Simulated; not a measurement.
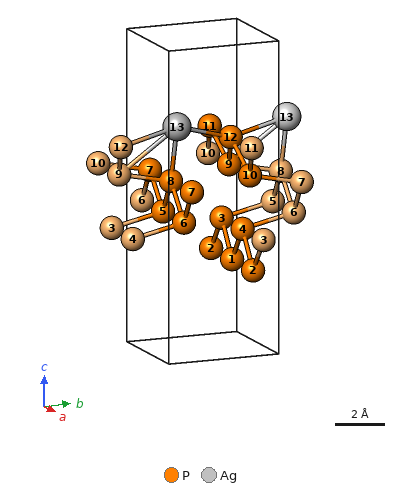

Figure 1. The structure as given in the input (ball-and-stick view of the cell of the calculation, with the vacuum cut short, seen slightly off an axis; neighbours outside the cell are drawn fainter; atoms are numbered from 1 in the order of the input). An atom can appear more than once, as a periodic image.

**Geometry relaxation, with input and output: AgP$_{12}$ (part 1 of 3)**

- system: AgP$_{12}$ (slab, 13 atoms in the cell)
- method: DFT PBE+D3(BJ), scalar-relativistic, plane waves, PAW, no spin polarisation

The structure derives from an entry of the Crystallography Open Database. The input holds or restrains some coordinates. Forces given for the steps count only the free coordinates. It belongs to a series of runs on one base structure; here: Ag put near a bridge P-P site. Figures and captions count atoms from 1; the log counts them from 0 in places.

**The input**
```yaml
crystal:
  lattice:
    - [6.645048517, 0.0, 0.0]
    - [-1.6612621293, 5.0957603402, 0.0]
    - [0.0, 0.0, 24.6510755558]
  atoms:
    - { symbol: P, position: [0.4468098303, 0.7872393211, 0.344812541] }
    - { symbol: P, position: [0.9468098303, 0.7872393211, 0.344812541] }
    - { symbol: P, position: [0.1968098303, 0.7872393211, 0.4050213951] }
    - { symbol: P, position: [0.6968098303, 0.7872393211, 0.4050213951] }
    - { symbol: P, position: [0.3031901697, 0.2127606789, 0.4293293916] }
    - { symbol: P, position: [0.8031901697, 0.2127606789, 0.4293293916] }
    - { symbol: P, position: [0.0479243649, 0.1918002998, 0.4898410855] }
    - { symbol: P, position: [0.5479243649, 0.1918002998, 0.4898410855] }
    - { symbol: P, position: [0.439708643, 0.7619895409, 0.504180658] }
    - { symbol: P, position: [0.939708643, 0.7619895409, 0.504180658] }
    - { symbol: P, position: [0.1711707142, 0.6886725132, 0.5599650841] }
    - { symbol: P, position: [0.6711707142, 0.6886725132, 0.5599650841] }
    - { symbol: Ag, position: [0.6819171073, 0.195540968, 0.5859274401] }
basis:
  ecutwfc: 420
kpoints:
  mp_grid: { grid: [5, 6, 1] }
hamiltonian:
  xc: pbe
  dispersion: d3bj
scf:
  occupations: { method: gaussian, width: 0.1 }
output:
  forces: true
  eigenvalues: true
  write_density: true
  write_potential: true
  elf: true
  volumetric_format: npy
relax:
  adjacent_minimum: "off"
  f_tol: 0.02
  max_steps: 70
  constraints: [{ sites: [0, 1, 2, 3, 4, 5] }]
efield:
  axis: 3
  dipole_correction: true
  ramp_width: 0.04
```

Run on 4 threads of Intel Xeon (Granite Rapids), 32 GiB of memory available, shared host.

Run as:
```bash
dft run input.yaml --threads 4 --pin off --max-ram 10240MiB --backend cpu --events-out ev --progress --plain --runs-dir out
```

**The program's output**
```
Engine: dft, x86_64-unknown-linux-gnu
Pseudopotentials: kind: paw
Pseudopotential: P, paw, valence charge 5, recommended cutoff 420 eV (normal), P.paw
Pseudopotential: Ag, paw, valence charge 19, recommended cutoff 420 eV (normal), Ag.paw
Functional definition: PBE
  parameter kappa = 0.804
  parameter beta = 0.06672455060314922
  exchange = pbe_x(kappa = kappa, mu = beta*pi^2/3)
  correlation = pbe_c(beta = beta)
Crystal: 13 atoms, lattice volume = 834.724 Å³
Basis set: ecut = 420 eV, 16253 PW (Γ), exchange–correlation on 90×72×360 points (8 copies of the dense FFT grid, shifted against one another)
Bands: 53, of which v1, the nominal top of the filled ones, is band 40 counted from 1 (39 counted from 0)
Symmetry: 1 space group operations
Space group: P1 (ITA 1), of the structure as read, at distance tolerance 9.4e-5 Å
k-points: 16 of 30 (time reversal used)
Non-local potential: P, projectors of the file, l = 0: 2, l = 1: 2, l = 2: 2
Non-local potential: Ag, projectors of the file, l = 0: 3, l = 1: 2, l = 2: 2, l = 3: 1
PAW form: soft (Blöchl's): semilocal exchange-correlation on the pseudo side does not see the compensation charge
PAW one-centre angular grid: P, 110 points (default); XC on 64 Gauss nodes
PAW one-centre angular grid: Ag, 590 points (default); XC on 64 Gauss nodes
Initial density: superposition of atomic densities (neutral atoms: chi_scale 0, normalization atom), corrected by the library's trained network
Initial wavefunctions: pseudopotential atomic-orbital guess
Functional: x = pbe(κ = 0.804, μ = 0.2195149727645171), c = pbe(β = 0.06672455060314922)
SCF iter   1: F=—  HF=-16658.686198 eV  |F-HF|=—  |Δ(HF+E_count)|=         —  Δρ=2.72e-3  dr2=3.62e-1  ethr=1.77e-3  p=0.273 e·Å  D=5.92e-2 V/Å  ΔV_dip=-1.46 eV  dr2_dipole=1.17e-1  V_vac-E_F(+/−)=4.24/5.70 eV  ⟨swp⟩=12.4  Hψ=5445  notcnv=0
efield: sawtooth ramp at fractional position 0.9454 (placed from the atoms, in the widest stretch of the axis that holds none; the zero of the levels goes with the place), width 0.0400; the density the first Hamiltonian is built on has a dipole p = 0.273 e·Å; the dipole correction subtracts the counter field D = 5.92e-2 V/Å, which shifts the + side's vacuum level by -1.46 eV against the − side's; the planar-averaged density in the ramp window peaks in size at 9.2e-7 e/Å³
preconditioner: auto → LDOS  [metal: Δε(μ)=0.038 eV  Ē_g=8.269 eV  σ=0.100 eV  W_gap=0.21  n_scr=90 (ndim 8)  ℏωp=10.8 eV  f_vac=0.637  D(μ)=4.81/eV (n_scr^D=10)  β→1.0]
SCF iter   2: F=—  HF=-16658.664047 eV  |F-HF|=—  |Δ(HF+E_count)|=   2.22e-2  Δρ=1.64e-3  dr2=6.41e-2  ethr=4.59e-4  p=0.180 e·Å  D=3.90e-2 V/Å  ΔV_dip=-0.96 eV  dr2_dipole=6.28e-3  V_vac-E_F(+/−)=4.35/5.31 eV  ⟨swp⟩=3.1  Hψ=1556  notcnv=0  defer=90
SCF iter   3: F=—  HF=-16658.653613 eV  |F-HF|=—  |Δ(HF+E_count)|=   1.04e-2  Δρ=6.15e-4  dr2=1.32e-2  ethr=8.12e-5  p=0.209 e·Å  D=4.54e-2 V/Å  ΔV_dip=-1.12 eV  dr2_dipole=2.57e-3  V_vac-E_F(+/−)=4.25/5.37 eV  ⟨swp⟩=2.0  Hψ=1236  notcnv=0  defer=90
SCF iter   4: F=—  HF=-16658.651521 eV  |F-HF|=—  |Δ(HF+E_count)|=   2.09e-3  Δρ=1.74e-4  dr2=1.40e-3  ethr=1.67e-5  p=0.201 e·Å  D=4.35e-2 V/Å  ΔV_dip=-1.07 eV  dr2_dipole=3.20e-4  V_vac-E_F(+/−)=4.27/5.35 eV  ⟨swp⟩=2.1  Hψ=1284  notcnv=0  defer=90
SCF iter   5: F=—  HF=-16658.651384 eV  |F-HF|=—  |Δ(HF+E_count)|=   1.37e-4  Δρ=6.72e-5  dr2=8.75e-5  ethr=1.78e-6  p=0.198 e·Å  D=4.30e-2 V/Å  ΔV_dip=-1.06 eV  dr2_dipole=8.90e-6  V_vac-E_F(+/−)=4.27/5.33 eV  ⟨swp⟩=2.4  Hψ=1329  notcnv=0  defer=18
SCF iter   6: F=—  HF=-16658.651391 eV  |F-HF|=—  |Δ(HF+E_count)|=   6.88e-6  Δρ=2.82e-5  dr2=1.87e-5  ethr=1.11e-7  p=0.198 e·Å  D=4.29e-2 V/Å  ΔV_dip=-1.06 eV  dr2_dipole=8.77e-8  V_vac-E_F(+/−)=4.28/5.33 eV  ⟨swp⟩=2.0  Hψ=1212  notcnv=0  defer=18
SCF iter   7: F=-16658.651389 eV  HF=-16658.651390 eV  |F-HF|=4.96e-7  |Δ(HF+E_count)|=   8.71e-7  Δρ=1.10e-5  dr2=2.22e-6  ethr=1.27e-8  p=0.198 e·Å  D=4.29e-2 V/Å  ΔV_dip=-1.06 eV  dr2_dipole=1.42e-11  V_vac-E_F(+/−)=4.28/5.33 eV  ⟨swp⟩=23.4  Hψ=9772  notcnv=0
SCF 1 converged in 7 iterations: F = -16658.651389 eV  dr2 = 2.22e-6
  Residual-converged pass: ⟨swp⟩=1.1  Hψ=913  notcnv=0  max |occ|·‖R‖ = 7.0e-9 eV (tolerance 1.0e-8 eV)  dr2=2.22e-6  dr2_onsite=3.02e-8  max |Δocc| = 2.0e-10
  greatest PAW one-centre occupation: 1.000 electrons in one spin orbital (limit 2), on the Ag atom at site 12 (counted from 0), in its partial waves of l = 0
relax step   1: F+E_penalty+E_count = -16658.65138920 eV  Δ(F+E_penalty+E_count) = +0.000e0 eV  max|allowed force component| = 1.489e0 eV/Å  Δτ_max = 0.0000 Å  (7 SCF iters, dr2 threshold 1.00e-5 eV, accepted)
Initial density: handed on by an earlier stage of this run
Initial wavefunctions: those handed on with the density
iter 1 solved again at ethr=1.20e-4 eV; its pass at ethr=3.10e-3 eV (dr2=9.46e-2 eV) is discarded
SCF iter   1: F=—  HF=-16659.001631 eV  |F-HF|=—  |Δ(HF+E_count)|=         —  Δρ=2.54e-3  dr2=1.12e-1  ethr=1.20e-4  p=0.198 e·Å  D=4.29e-2 V/Å  ΔV_dip=-1.06 eV  dr2_dipole=2.69e-2  V_vac-E_F(+/−)=4.31/5.37 eV  ⟨swp⟩=2.1  Hψ=3555  notcnv=0  defer=98
efield: sawtooth ramp at fractional position 0.9454 (handed on by an earlier solve), width 0.0400; the density the first Hamiltonian is built on has a dipole p = 0.198 e·Å; the dipole correction subtracts the counter field D = 4.29e-2 V/Å, which shifts the + side's vacuum level by -1.06 eV against the − side's; the planar-averaged density in the ramp window peaks in size at 2.4e-7 e/Å³
eigensolver tolerance schedule calibrated: the retry pair's looser diagonalisation under-reported the residual by θ = 0.15 (0.11/decade); ethr = c·dr2/N_el runs at the constant in force after the calibration composes with the one it found (an armed cap, an earlier calibration), c = 8.6e-2
preconditioner: auto → LDOS  [metal: Δε(μ)=0.038 eV  Ē_g=8.254 eV  σ=0.100 eV  W_gap=0.21  n_scr=90 (ndim 8)  ℏωp=10.8 eV  f_vac=0.635  D(μ)=4.48/eV (n_scr^D=6)  β→1.0]
SCF iter   2: F=—  HF=-16658.996932 eV  |F-HF|=—  |Δ(HF+E_count)|=   4.70e-3  Δρ=1.13e-3  dr2=2.58e-2  ethr=1.20e-4  p=0.162 e·Å  D=3.51e-2 V/Å  ΔV_dip=-0.86 eV  dr2_dipole=3.03e-3  V_vac-E_F(+/−)=4.46/5.33 eV  ⟨swp⟩=2.1  Hψ=1149  notcnv=0  defer=98
SCF iter   3: F=—  HF=-16658.992813 eV  |F-HF|=—  |Δ(HF+E_count)|=   4.12e-3  Δρ=5.83e-4  dr2=6.59e-3  ethr=2.79e-5  p=0.179 e·Å  D=3.88e-2 V/Å  ΔV_dip=-0.96 eV  dr2_dipole=6.43e-4  V_vac-E_F(+/−)=4.38/5.34 eV  ⟨swp⟩=2.3  Hψ=1486  notcnv=0  defer=98
SCF iter   4: F=—  HF=-16658.991419 eV  |F-HF|=—  |Δ(HF+E_count)|=   1.39e-3  Δρ=1.21e-4  dr2=4.44e-4  ethr=7.14e-6  p=0.175 e·Å  D=3.79e-2 V/Å  ΔV_dip=-0.93 eV  dr2_dipole=1.01e-4  V_vac-E_F(+/−)=4.40/5.34 eV  ⟨swp⟩=2.4  Hψ=1418  notcnv=0  defer=98
SCF iter   5: F=-16658.991327 eV  HF=-16658.991367 eV  |F-HF|=4.03e-5  |Δ(HF+E_count)|=   5.20e-5  Δρ=3.51e-5  dr2=4.42e-5  ethr=1.08e-7  p=0.174 e·Å  D=3.77e-2 V/Å  ΔV_dip=-0.93 eV  dr2_dipole=9.45e-6  V_vac-E_F(+/−)=4.41/5.33 eV  ⟨swp⟩=23.5  Hψ=10495  notcnv=0
SCF 2 converged in 5 iterations: F = -16658.991327 eV  dr2 = 4.42e-5
relax step   2: F+E_penalty+E_count = -16658.99132712 eV  Δ(F+E_penalty+E_count) = -3.399e-1 eV  max|allowed force component| = 5.969e-1 eV/Å  Δτ_max = 0.1948 Å  (5 SCF iters, dr2 threshold 1.00e-4 eV, accepted)
[... from here on the SCF iterations and repeated set-up lines of each step are left out, up to the last step ...]
SCF 3 converged in 6 iterations: F = -16659.142558 eV  dr2 = 8.20e-6
relax step   3: F+E_penalty+E_count = -16659.14255799 eV  Δ(F+E_penalty+E_count) = -1.512e-1 eV  max|allowed force component| = 2.974e-1 eV/Å  Δτ_max = 0.1946 Å  (6 SCF iters, dr2 threshold 2.23e-5 eV, accepted)
SCF 4 converged in 6 iterations: F = -16659.215592 eV  dr2 = 9.99e-6
relax step   4: F+E_penalty+E_count = -16659.21559173 eV  Δ(F+E_penalty+E_count) = -7.303e-2 eV  max|allowed force component| = 1.954e-1 eV/Å  Δτ_max = 0.1949 Å  (6 SCF iters, dr2 threshold 1.42e-5 eV, accepted)
SCF 5 converged in 8 iterations: F = -16659.267265 eV  dr2 = 1.95e-7
relax step   5: F+E_penalty+E_count = -16659.26726489 eV  Δ(F+E_penalty+E_count) = -5.167e-2 eV  max|allowed force component| = 9.624e-2 eV/Å  Δτ_max = 0.1948 Å  (8 SCF iters, dr2 threshold 9.47e-6 eV, accepted)
SCF 6 converged in 8 iterations: F = -16659.290188 eV  dr2 = 3.47e-7
relax step   6: F+E_penalty+E_count = -16659.29018764 eV  Δ(F+E_penalty+E_count) = -2.292e-2 eV  max|allowed force component| = 6.722e-2 eV/Å  Δτ_max = 0.1947 Å  (8 SCF iters, dr2 threshold 2.25e-6 eV, accepted)
SCF 7 converged in 6 iterations: F = -16659.290525 eV  dr2 = 1.03e-6
relax step   7: F+E_penalty+E_count = -16659.29052542 eV  Δ(F+E_penalty+E_count) = -3.378e-4 eV  max|allowed force component| = 8.644e-2 eV/Å  Δτ_max = 0.0499 Å  (6 SCF iters, dr2 threshold 1.10e-6 eV, accepted)
SCF 8 converged in 6 iterations: F = -16659.295758 eV  dr2 = 1.16e-6
relax step   8: F+E_penalty+E_count = -16659.29575792 eV  Δ(F+E_penalty+E_count) = -5.232e-3 eV  max|allowed force component| = 5.959e-2 eV/Å  Δτ_max = 0.0636 Å  (6 SCF iters, dr2 threshold 3.65e-6 eV, accepted)
SCF 9 converged in 6 iterations: F = -16659.298430 eV  dr2 = 1.11e-6
relax step   9: F+E_penalty+E_count = -16659.29842973 eV  Δ(F+E_penalty+E_count) = -2.672e-3 eV  max|allowed force component| = 3.016e-2 eV/Å  Δτ_max = 0.0680 Å  (6 SCF iters, dr2 threshold 1.69e-6 eV, accepted)
SCF 10 converged in 8 iterations: F = -16659.301492 eV  dr2 = 7.07e-8
relax step  10: F+E_penalty+E_count = -16659.30149220 eV  Δ(F+E_penalty+E_count) = -3.062e-3 eV  max|allowed force component| = 3.715e-2 eV/Å  Δτ_max = 0.1367 Å  (8 SCF iters, accepted)
SCF 11 converged in 8 iterations: F = -16659.305352 eV  dr2 = 9.77e-8
relax step  11: F+E_penalty+E_count = -16659.30535170 eV  Δ(F+E_penalty+E_count) = -3.860e-3 eV  max|allowed force component| = 3.930e-2 eV/Å  Δτ_max = 0.1657 Å  (8 SCF iters, accepted)
SCF 12 converged in 7 iterations: F = -16659.313157 eV  dr2 = 6.00e-7
relax step  12: F+E_penalty+E_count = -16659.31315726 eV  Δ(F+E_penalty+E_count) = -7.806e-3 eV  max|allowed force component| = 5.981e-2 eV/Å  Δτ_max = 0.1951 Å  (7 SCF iters, dr2 threshold 1.54e-6 eV, accepted)
SCF 13 converged in 6 iterations: F = -16659.327299 eV  dr2 = 2.09e-6
relax step  13: F+E_penalty+E_count = -16659.32729862 eV  Δ(F+E_penalty+E_count) = -1.414e-2 eV  max|allowed force component| = 7.527e-2 eV/Å  Δτ_max = 0.1953 Å  (6 SCF iters, dr2 threshold 3.58e-6 eV, accepted)
SCF 14 converged in 7 iterations: F = -16659.338655 eV  dr2 = 4.49e-7
relax step  14: F+E_penalty+E_count = -16659.33865467 eV  Δ(F+E_penalty+E_count) = -1.136e-2 eV  max|allowed force component| = 9.713e-2 eV/Å  Δτ_max = 0.1991 Å  (7 SCF iters, dr2 threshold 5.67e-6 eV, accepted)
SCF 15 converged in 6 iterations: F = -16659.340893 eV  dr2 = 1.56e-6
relax step  15: F+E_penalty+E_count = -16659.34089252 eV  Δ(F+E_penalty+E_count) = -2.238e-3 eV  max|allowed force component| = 7.777e-2 eV/Å  Δτ_max = 0.1971 Å  (6 SCF iters, dr2 threshold 9.43e-6 eV, accepted)
SCF 16 converged in 6 iterations: F = -16659.343576 eV  dr2 = 1.17e-6
relax step  16: F+E_penalty+E_count = -16659.34357608 eV  Δ(F+E_penalty+E_count) = -2.684e-3 eV  max|allowed force component| = 5.295e-2 eV/Å  Δτ_max = 0.1140 Å  (6 SCF iters, dr2 threshold 3.88e-6 eV, accepted)
SCF 17 converged in 5 iterations: F = -16659.344175 eV  dr2 = 3.53e-7
relax step  17: F+E_penalty+E_count = -16659.34417475 eV  Δ(F+E_penalty+E_count) = -5.987e-4 eV  max|allowed force component| = 2.012e-2 eV/Å  Δτ_max = 0.0204 Å  (5 SCF iters, dr2 threshold 1.30e-6 eV, accepted)
SCF iter   1: F=—  HF=-16659.344450 eV  |F-HF|=—  |Δ(HF+E_count)|=         —  Δρ=1.75e-4  dr2=1.86e-4  ethr=3.06e-6  p=0.075 e·Å  D=1.62e-2 V/Å  ΔV_dip=-0.40 eV  dr2_dipole=2.88e-6  V_vac-E_F(+/−)=4.91/5.31 eV  ⟨swp⟩=3.4  Hψ=2140  notcnv=0  defer=70
efield: sawtooth ramp at fractional position 0.9454 (handed on by an earlier solve), width 0.0400; the density the first Hamiltonian is built on has a dipole p = 0.075 e·Å; the dipole correction subtracts the counter field D = 1.62e-2 V/Å, which shifts the + side's vacuum level by -0.40 eV against the − side's; the planar-averaged density in the ramp window peaks in size at 2.6e-7 e/Å³
preconditioner: auto → LDOS  [metal: Δε(μ)=0.054 eV  Ē_g=8.285 eV  σ=0.100 eV  W_gap=0.29  n_scr=90 (ndim 8)  ℏωp=10.8 eV  f_vac=0.630  D(μ)=5.35/eV (n_scr^D=14)  β→1.0]
SCF iter   2: F=—  HF=-16659.344426 eV  |F-HF|=—  |Δ(HF+E_count)|=   2.40e-5  Δρ=9.38e-5  dr2=1.24e-4  ethr=2.35e-7  p=0.076 e·Å  D=1.64e-2 V/Å  ΔV_dip=-0.41 eV  dr2_dipole=9.28e-6  V_vac-E_F(+/−)=4.91/5.31 eV  ⟨swp⟩=2.6  Hψ=1688  notcnv=0  defer=72
SCF iter   3: F=—  HF=-16659.344406 eV  |F-HF|=—  |Δ(HF+E_count)|=   2.02e-5  Δρ=2.70e-5  dr2=1.39e-5  ethr=1.57e-7  p=0.075 e·Å  D=1.63e-2 V/Å  ΔV_dip=-0.40 eV  dr2_dipole=6.95e-9  V_vac-E_F(+/−)=4.91/5.31 eV  ⟨swp⟩=2.0  Hψ=1379  notcnv=0  defer=72
SCF iter   4: F=—  HF=-16659.344407 eV  |F-HF|=—  |Δ(HF+E_count)|=   1.76e-6  Δρ=6.88e-6  dr2=1.07e-6  ethr=1.76e-8  p=0.075 e·Å  D=1.63e-2 V/Å  ΔV_dip=-0.40 eV  dr2_dipole=1.00e-8  V_vac-E_F(+/−)=4.91/5.31 eV  ⟨swp⟩=3.3  Hψ=1535  notcnv=0  defer=72
SCF iter   5: F=—  HF=-16659.344408 eV  |F-HF|=—  |Δ(HF+E_count)|=   1.36e-7  Δρ=2.57e-6  dr2=1.31e-7  ethr=1.36e-9  p=0.075 e·Å  D=1.63e-2 V/Å  ΔV_dip=-0.40 eV  dr2_dipole=1.66e-8  V_vac-E_F(+/−)=4.91/5.31 eV  ⟨swp⟩=2.1  Hψ=1199  notcnv=0  defer=72
SCF iter   6: F=-16659.344408 eV  HF=-16659.344408 eV  |F-HF|=6.54e-8  |Δ(HF+E_count)|=   2.24e-7  Δρ=1.36e-6  dr2=4.65e-8  ethr=1.27e-10  p=0.075 e·Å  D=1.63e-2 V/Å  ΔV_dip=-0.40 eV  dr2_dipole=7.33e-9  V_vac-E_F(+/−)=4.91/5.31 eV  ⟨swp⟩=19.1  Hψ=7362  notcnv=0
SCF 18 converged in 6 iterations: F = -16659.344408 eV  dr2 = 4.65e-8
relax step  18: F+E_penalty+E_count = -16659.34440788 eV  Δ(F+E_penalty+E_count) = -2.331e-4 eV  max|allowed force component| = 9.857e-3 eV/Å  Δτ_max = 0.0096 Å  (6 SCF iters, accepted)
```

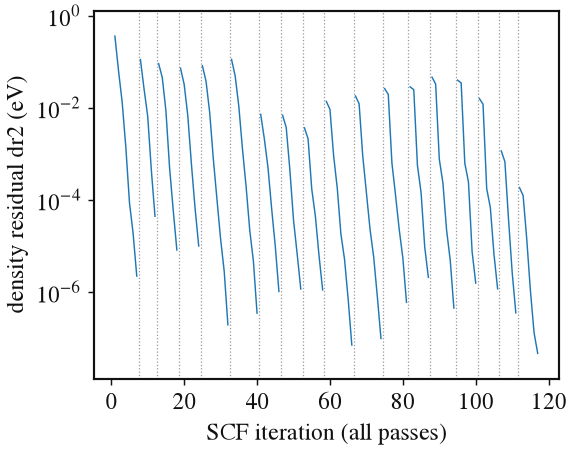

Figure 2. Convergence of the self-consistent field: density residual dr2 against the SCF iteration. The dotted lines part the SCF passes of the relaxation: geometry steps, rejected trials and re-solves on a re-selected basis. The 18 passes take 5 to 8 iterations each, 117 in all.

The PBE+D3(BJ) relaxation behind this (13 atoms in its input) needed 3.7 min (wall time) on 4 threads of Intel Xeon 6975P-C (Granite Rapids). The machine was shared, so the time is rough. The program was a development build.
